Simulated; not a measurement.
# How the atoms sit in ThGeO₄

ThGeO₄ in the tetragonal space group I4₁/amd; a = 7.259 Å and c = 6.556 Å. The picture shows the structure after relaxing cell and atoms with r²SCAN.

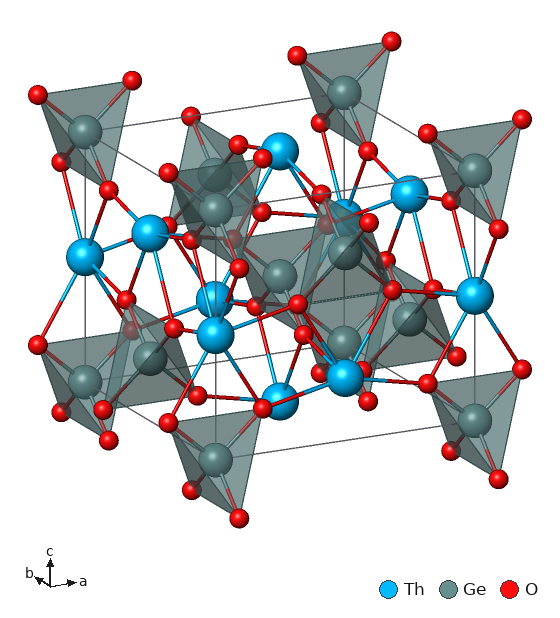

The Ge atoms sit inside the shaded polyhedra. The frame is the conventional cell. Atoms beyond the cell are drawn where they complete the neighbours of those inside.

Around each Th lie eight O, four at 2.36 Å and four at 2.50 Å. Around each Ge lie four O, at the corners of a distorted tetrahedron, 1.76 Å away. No two GeO₄ tetrahedra have an atom in common. Each O is bound to one Ge and two Th. Taken together, the bonds run through the whole crystal in three dimensions.

With 4 formula units in a cell of 345.4 Å³ the density is 7.09 g/cm³.

Cost of the run (cell relaxation, r2SCAN, ThGeO4, 12 atoms, k-mesh 6×6×6, cutoff 500 eV): 41 s of wall time on 4 threads of Arm Neoverse V1, shared host.
